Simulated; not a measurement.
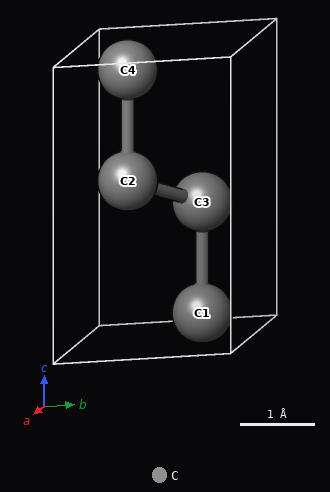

*The structure as given in the input (ball-and-stick view of the cell of the calculation, seen slightly off an axis; atoms are numbered from 1 in the order of the input).*

Near neighbours in the crystal (not all of them lie inside the picture): C has 4 C at 1.53 to 1.54 Å.

## Run report: C, field-gradient calculation

C (4 atoms in the cell), computed with DFT, PBEsol, PAW with the program's default frozen-core files, scalar-relativistic, no spin polarisation.

The structure derives from an entry of the Crystallography Open Database. It belongs to a series of runs on one base structure; here: equal xx and yy strain of -1 %, PAW files. Figures and captions count atoms from 1; the log counts them from 0 in places.

### Input
```yaml
crystal:
  lattice:
    - [2.4968778551, 0.0, 0.0]
    - [-1.2484389275, 2.1623596526, 0.0]
    - [0.0, 0.0, 4.1186]
  atoms:
    - { symbol: C, position: [0.3333333333, 0.6666666667, 0.0625] }
    - { symbol: C, position: [0.6666666667, 0.3333333333, 0.5625] }
    - { symbol: C, position: [0.3333333333, 0.6666666667, 0.4375] }
    - { symbol: C, position: [0.6666666667, 0.3333333333, 0.9375] }
kpoints:
  mp_grid: { grid: [16, 16, 9] }
scf:
  occupations: { method: fermi_dirac, width: 0.05 }
hamiltonian:
  xc: pbesol
  pseudopotentials: { kind: paw }
output:
  forces: true
  stress: true
  eigenvalues: true
  efg: { contact_densities: true }
  write_density: true
  write_potential: true
  elf: true
  volumetric_format: npy
```

Run on 1 thread of Intel Xeon (Granite Rapids), 64 GiB of memory available, shared host.

Run as:
```bash
dft run input.yaml --threads 1 --pin off --max-ram 6144MiB --backend cpu --events-out ev --progress --plain --runs-dir out
```

### The program's output
```
Engine: dft, x86_64-unknown-linux-gnu
Pseudopotentials: kind: paw
Pseudopotential: C, paw, valence charge 4, recommended cutoff 420 eV (normal), C.paw
Functional definition: PBEsol
  exchange = pbesol_x
  correlation = pbesol_c
Crystal: 4 atoms, lattice volume = 22.237 Å³
Basis set: ecut = 420 eV, 415 PW (Γ), exchange–correlation on 36×36×60 points (8 copies of the dense FFT grid, shifted against one another)
Bands: 12, of which v1, the nominal top of the filled ones, is band 8 counted from 1 (7 counted from 0)
Symmetry: 24 space group operations
Space group: P63/mmc (ITA 194), of the structure as read, at distance tolerance 2.8e-5 Å
k-points: 150 of 2304
Non-local potential: C, projectors of the file, l = 0: 2, l = 1: 2, l = 2: 1
PAW form: soft (Blöchl's): semilocal exchange-correlation on the pseudo side does not see the compensation charge
PAW frozen core: C, regenerated for the run's functional, and the local potential with it (the file was generated under x = pbe(κ = 0.804, μ = 0.2195149727645171), c = pbe(β = 0.06672455060314922))
PAW one-centre angular grid: C, 110 points (default); XC on 64 Gauss nodes
Initial density: superposition of atomic densities (neutral atoms: chi_scale 0, normalization atom), corrected by the library's trained network
Initial wavefunctions: pseudopotential atomic-orbital guess
Functional: x = pbesol(κ = 0.804, μ = 0.12345679012345678), c = pbesol(β = 0.046)
SCF iter   1: F=—  HF=-986.571802 eV  |F-HF|=—  |Δ(HF+E_count)|=         —  Δρ=8.96e-3  dr2=1.27e-2  ethr=1.77e-3  ⟨swp⟩=5.7  Hψ=10589  notcnv=0
preconditioner: auto → none  [insulator: Δε(μ)=3.117 eV  Ē_g=17.093 eV  σ=0.050 eV  W_gap=1.00  n_scr=2 (ndim 8)  ℏωp=31.5 eV  f_vac=0.000  D(μ)=0.00/eV (n_scr^D=0)  ε∞_Penn≈4.4]
SCF iter   2: F=—  HF=-986.567150 eV  |F-HF|=—  |Δ(HF+E_count)|=   4.65e-3  Δρ=3.27e-3  dr2=1.54e-3  ethr=7.94e-5  ⟨swp⟩=2.2  Hψ=3687  notcnv=0
SCF iter   3: F=—  HF=-986.566605 eV  |F-HF|=—  |Δ(HF+E_count)|=   5.45e-4  Δρ=3.48e-4  dr2=7.21e-6  ethr=9.65e-6  ⟨swp⟩=2.7  Hψ=3163  notcnv=0
SCF iter   4: F=—  HF=-986.566600 eV  |F-HF|=—  |Δ(HF+E_count)|=   5.15e-6  Δρ=3.06e-5  dr2=1.53e-7  ethr=4.51e-8  ⟨swp⟩=1.5  Hψ=2024  notcnv=0
iter 5 did not close the SCF: its close was put off for the readings that it lacked (scf_convergence_deferred on its scf_iter line)
SCF iter   5: F=-986.566600 eV  HF=-986.566600 eV  |F-HF|=1.85e-9  |Δ(HF+E_count)|=   5.67e-8  Δρ=6.98e-6  dr2=5.20e-9  ethr=9.54e-10  ⟨swp⟩=2.8  Hψ=3169  notcnv=0
SCF iter   6: F=-986.566600 eV  HF=-986.566600 eV  |F-HF|=9.66e-12  |Δ(HF+E_count)|=   1.26e-9  Δρ=4.98e-7  dr2=1.44e-11  ethr=3.25e-11  ⟨swp⟩=4.6  Hψ=9077  notcnv=0
SCF 1 converged in 6 iterations: F = -986.566600 eV  dr2 = 1.44e-11
  greatest PAW one-centre occupation: 0.646 electrons in one spin orbital (limit 2), on the C atom at site 3 (counted from 0), in its partial waves of l = 0
```

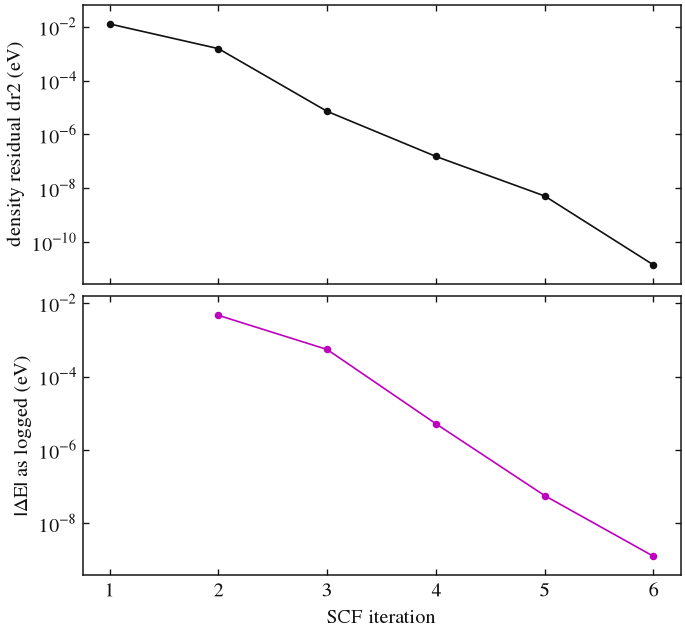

*Convergence of the self-consistent field: density residual dr2 and size of the energy change against the SCF iteration.*

The residual falls at every step.

```
SCF converged after 6 iterations
Free energy (F): -986.566600 eV
Harris-Foulkes:  -986.566600 eV  (|F-HF|=9.66e-12)
Internal energy: -986.566600 eV  (E = F + TS)
E sigma→0 (E₀):  -986.566600 eV
Fermi energy:    15.505891 eV
--- Per-component energies (eV) ---
  E_band       = 72.438030
  E_kinetic    = 370.744777
  E_local      = -242.333125  (includes V_loc(G=0)·N_el)
  E_nonlocal   = 107.365902
  E_hartree    = 52.991978
  E_xc         = -194.253015
  E_vxc        = -241.927183  (∫ρ·V_xc dr)
  E_paw        = -381.551455  (= ΣΔE_a)
  E_vpaw       = -27.396325  (= ΣTr[D̂ρ^β])
  E_aug_tail   = 0.000038  (compensation charges beyond the density's cutoff)
  E_ewald      = -699.616101
  E_core_change = 0.084402  (= ΣΔE_core)
  E_smearing   = -0.000000  (= −TS)
  E_closure    = 0.000000  (closes the sum)
  Σ components = -986.566600   (vs F -986.566600, Δ=0.00e0)
--- Forces (eV/Å), atoms counted from 1 ---
  atom   1  C      0.00000000    -0.00000000     0.08067077
  atom   2  C     -0.00000000     0.00000000     0.08067077
  atom   3  C      0.00000000    -0.00000000    -0.08067077
  atom   4  C     -0.00000000     0.00000000    -0.08067077
  max |Σ_I F_I| component: 3.24e-17 eV/Å
--- Stress (GPa, compression-positive) ---
        1.320947      -0.000000       0.000000
       -0.000000       1.320947       0.000000
        0.000000       0.000000      14.036635
  P = ⅓ Tr σ = 5.5595 GPa (55.595 kbar)
--- PAW observables at the nuclei: V_zz in 10²¹ V/m², potentials from the cell's mean, atoms counted from 1 ---
  atom   1  C  V_zz =    +0.187627   η = 0.0000   by run symmetry: allowed
            electrostatic potential = -419.441178 V   contact ρ = 859.192015 e/Å³
  atom   2  C  V_zz =    +0.187627   η = 0.0000   by run symmetry: allowed
            electrostatic potential = -419.441178 V   contact ρ = 859.192015 e/Å³
  atom   3  C  V_zz =    +0.187627   η = 0.0000   by run symmetry: allowed
            electrostatic potential = -419.441178 V   contact ρ = 859.192015 e/Å³
  atom   4  C  V_zz =    +0.187627   η = 0.0000   by run symmetry: allowed
            electrostatic potential = -419.441178 V   contact ρ = 859.192015 e/Å³
--- Band table (eV; the first three rows and the last of 150) ---
  k-point 0: bands = ["-8.1607", "-2.2918", "-0.0663", "10.6943", "10.6943", "13.4894", "13.9486", "13.9486", "18.8079", "18.8079", "19.5184", "22.0576"]
  k-point 1: bands = ["-8.0748", "-2.9720", "0.7591", "10.7629", "10.7629", "12.9252", "13.7868", "13.7868", "18.9796", "18.9796", "19.8133", "22.0421"]
  k-point 2: bands = ["-7.8175", "-4.0754", "2.2944", "10.9660", "10.9660", "11.5396", "13.3688", "13.3688", "19.4365", "19.4365", "20.4196", "21.9911"]
  k-point 149: bands = ["-0.3119", "0.1626", "1.2510", "1.7135", "3.9474", "4.6314", "9.4176", "9.6102", "21.5719", "21.5956", "22.2581", "24.1093"]
```

### File v_z.tsv
```
# z_ang	v_es[eV]	v_tot[eV]
# format = dft-planar-average/11
# xc	pbesol
# density_cutoff_ev	1680
# datasets	C=:simpson_from_first_knot:soft:shift=-124771
# lattice	2.496877855	-0.000000000	0.000000000
# lattice	-1.248438928	2.162359653	0.000000000
# lattice	0.000000000	0.000000000	4.118600000
# sites	4
# site	6	0.000000000	1.441573102	0.257412500
# site	6	1.248438928	0.720786551	2.316712500
# site	6	0.000000000	1.441573102	1.801887500
# site	6	1.248438928	0.720786551	3.861187500
0.000000	-7.437232e0	-2.334377e1
0.137287	-6.647426e0	-2.234862e1
0.274573	-4.308558e0	-1.943941e1
0.411860	-9.497389e-1	-1.519123e1
0.549147	2.892974e0	-1.033877e1
0.686433	6.865056e0	-5.410311e0
0.823720	1.015891e1	-1.360574e0
0.961007	1.184299e1	6.297923e-1
1.098293	1.184299e1	6.297923e-1
1.235580	1.015891e1	-1.360574e0
1.372867	6.865056e0	-5.410311e0
1.510153	2.892974e0	-1.033877e1
1.647440	-9.497389e-1	-1.519123e1
1.784727	-4.308558e0	-1.943941e1
1.922013	-6.647426e0	-2.234862e1
2.059300	-7.437232e0	-2.334377e1
2.196587	-6.647426e0	-2.234862e1
2.333873	-4.308558e0	-1.943941e1
2.471160	-9.497389e-1	-1.519123e1
2.608447	2.892974e0	-1.033877e1
2.745733	6.865056e0	-5.410311e0
2.883020	1.015891e1	-1.360574e0
3.020307	1.184299e1	6.297923e-1
3.157593	1.184299e1	6.297923e-1
3.294880	1.015891e1	-1.360574e0
3.432167	6.865056e0	-5.410311e0
3.569453	2.892974e0	-1.033877e1
3.706740	-9.497389e-1	-1.519123e1
3.844027	-4.308558e0	-1.943941e1
3.981313	-6.647426e0	-2.234862e1
```

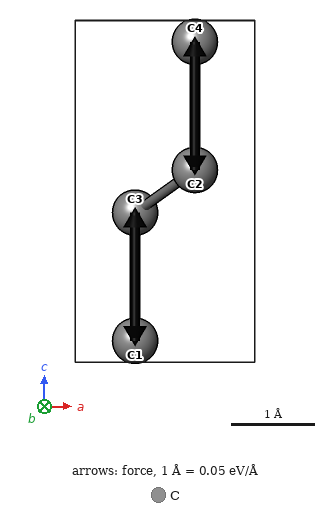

*Forces on the atoms as black arrows (ball-and-stick view of the cell of the calculation, along the b axis; atoms are numbered from 1 in the order of the input).*

The largest act on all 4 C atoms (0.08 eV/Å). The geometry is not a stationary point of this energy.

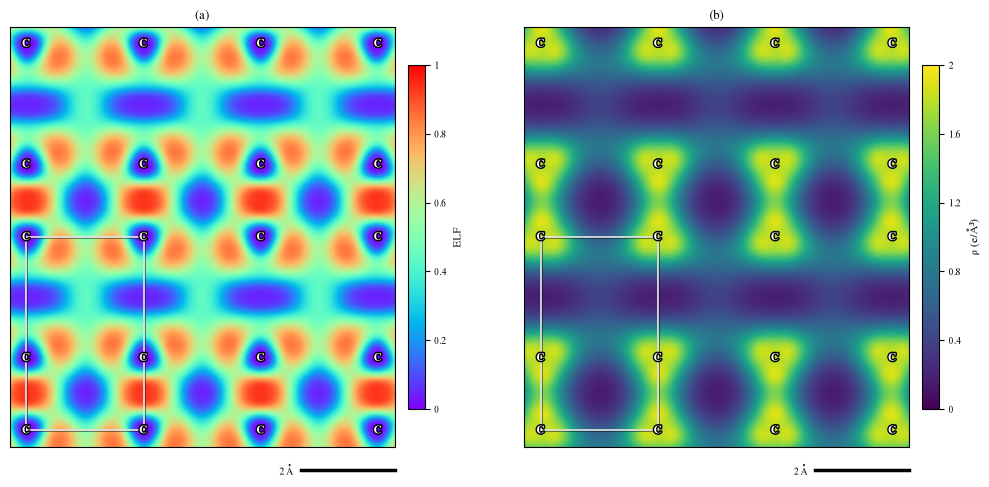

*(a) ELF; (b) valence pseudo-density on the (100) plane of the conventional cell.*

The section cuts through C sites. C–C (1.54 Å): the density is about 1.6 e/Å³ at the midpoint; the ELF peaks at about 0.95 between the atoms, which marks a covalent bond. Away from the nuclei the density in this plane falls to 0.15 e/Å³ at its lowest. The fields are those of the smooth PAW valence density.

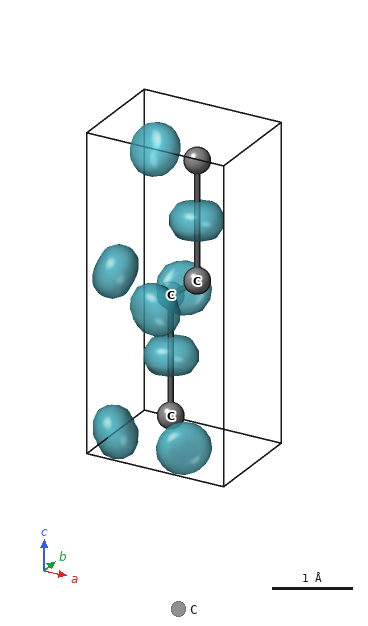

*Isosurface of the electron localisation function at 0.85 (cyan), seen slightly off an axis. Only the valence region is drawn (cores and ρ < 0.01 e/Å³ removed). Sticks mark near contacts. The outline is the cell set on symmetry axes.*

### Results in brief

- outcome: converged
- space group (tolerance 0.01 Å): P6₃/mmc (194)
- electrons treated: 16
- free energy: −986.5666 eV
- Fermi energy: 15.506 eV
- gap on the k-point mesh: 3.16 eV
- pressure: 5.56 GPa
- field gradient V_zz (10²¹ V/m²): C 0.19, C 0.19, C 0.19, C 0.19
- largest force (length of the vector): 0.081 eV/Å
- wall time: 1.7 s
- peak memory: 0.37 GiB
